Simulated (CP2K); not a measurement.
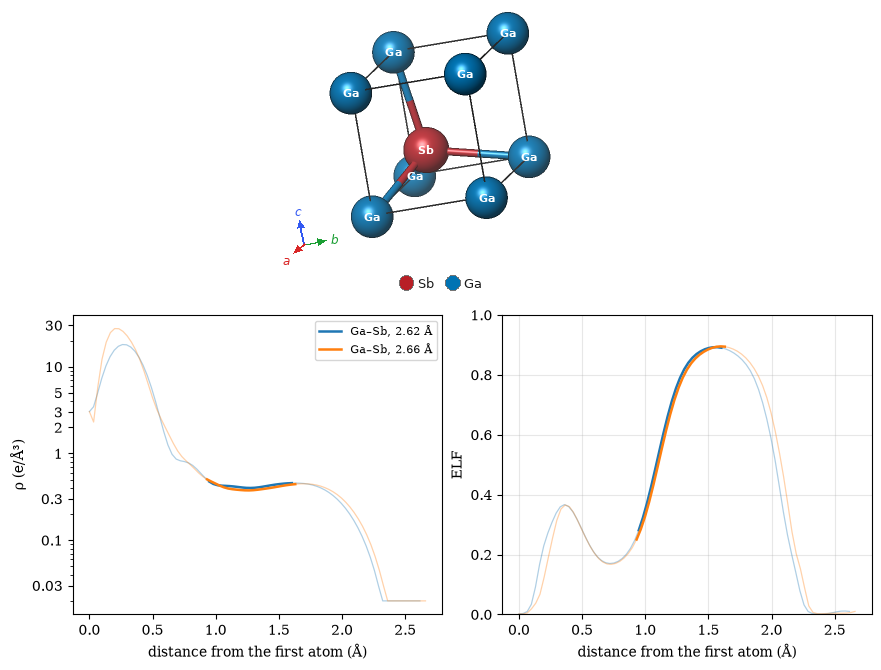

Figure 1: GaSb. Valence electron density and electron localisation function along straight lines between neighbouring atoms. Thin, pale parts lie inside the atomic spheres. The structure is drawn too.

Space group P1; changed on purpose from its base cell (atoms moved at random by about 0.05 A; method = GPW); not relaxed (largest force 0.4 eV/Å); computed pressure about 3 GPa in this cell.

All numbers below come from Kohn-Sham DFT of a periodic cell, PBE, GTH-PBE with UZH-TZVP basis in CP2K.

In a pseudopotential calculation such maps are meaningful between the atoms, not at the nuclei.

Input file:

```
&GLOBAL
  PROJECT gasb_scf
  RUN_TYPE ENERGY_FORCE
  PRINT_LEVEL LOW
&END GLOBAL
&FORCE_EVAL
  METHOD QS
  STRESS_TENSOR ANALYTICAL
  &DFT
    BASIS_SET_FILE_NAME BASIS_MOLOPT_UZH
    POTENTIAL_FILE_NAME POTENTIAL_UZH
    &MGRID
      CUTOFF 450
      REL_CUTOFF 60
      NGRIDS 4
    &END MGRID
    &QS
      METHOD GPW
      EPS_DEFAULT 1.0E-9
    &END QS
    &KPOINTS
      SCHEME MONKHORST-PACK 8 8 8
      GAMMA_CENTERED T
      SYMMETRY T
      SYMMETRY_BACKEND SPGLIB
    &END KPOINTS
    &SCF
      SCF_GUESS ATOMIC
      EPS_SCF 1.0E-6
      MAX_SCF 100
      ADDED_MOS 10
      CHOLESKY OFF
      EPS_EIGVAL 1.0E-7
      &DIAGONALIZATION ON
        ALGORITHM STANDARD
      &END DIAGONALIZATION
      &MIXING ON
        METHOD BROYDEN_MIXING
        ALPHA 0.4
        BETA 1.5
        NBUFFER 8
      &END MIXING
      &SMEAR ON
        METHOD FERMI_DIRAC
        ELECTRONIC_TEMPERATURE [K] 580.226
      &END SMEAR
    &END SCF
    &XC
      &XC_FUNCTIONAL
        &GGA_X_PBE
        &END GGA_X_PBE
        &GGA_C_PBE
        &END GGA_C_PBE
      &END XC_FUNCTIONAL
    &END XC
    &PRINT
      &KPOINTS ON
      &END KPOINTS
      &MULLIKEN ON
      &END MULLIKEN
      &MO ON
        ENERGIES T
        OCCUPATION_NUMBERS T
        &EACH
          QS_SCF 0
        &END EACH
        ADD_LAST NUMERIC
      &END MO
      &LOWDIN ON
      &END LOWDIN
      &HIRSHFELD ON
        SHAPE_FUNCTION DENSITY
      &END HIRSHFELD
      &E_DENSITY_CUBE ON
        STRIDE 1
      &END E_DENSITY_CUBE
      &V_HARTREE_CUBE ON
        STRIDE 1
      &END V_HARTREE_CUBE
      &ELF_CUBE ON
        STRIDE 1
      &END ELF_CUBE
    &END PRINT
  &END DFT
  &SUBSYS
    &CELL
      ABC 4.3260792873 4.3260792873 4.3260792873
      ALPHA_BETA_GAMMA 60.0000000007 60.0000000005 60.0000000007
      PERIODIC XYZ
    &END CELL
    &COORD
      SCALED
      Sb  0.7531920000 0.7639370000 0.7448370000
      Ga  0.0066410000 0.0041630000 -0.0082390000
    &END COORD
    &KIND Sb
      BASIS_SET TZVP-MOLOPT-PBE-GTH-q5
      POTENTIAL GTH-PBE-q5
    &END KIND
    &KIND Ga
      BASIS_SET TZVP-MOLOPT-PBE-GTH-q13
      POTENTIAL GTH-PBE-q13
    &END KIND
    &PRINT
      &ATOMIC_COORDINATES ON
      &END ATOMIC_COORDINATES
      &CELL ON
      &END CELL
    &END PRINT
  &END SUBSYS
  &PRINT
    &FORCES ON
    &END FORCES
    &STRESS_TENSOR ON
    &END STRESS_TENSOR
  &END PRINT
&END FORCE_EVAL
```

Run with:

```sh
OMP_NUM_THREADS=1 cp2k.psmp -i gasb_scf.inp -o gasb_scf.out
```

Below, planes, directions and counts refer to the conventional cell (a = 4.33 Å, b = 4.33 Å, c = 4.33 Å, α = 60.00°, β = 60.00°, γ = 60.00°).

Question: Compare the contacts.

Answer: Ga–Sb (2.62 Å): ρ is about 0.4 e/Å³ halfway; the ELF peaks at about 0.90 between the atoms (localised, covalent bonding).
Ga–Sb (2.66 Å): ρ is about 0.38 e/Å³ halfway; the ELF peaks at about 0.90 between the atoms; a shared electron pair.

The PBE single point behind this (2 atoms in its input) took 56 s on one thread of Arm Neoverse V1. The host was shared with other jobs, which can slow a run.
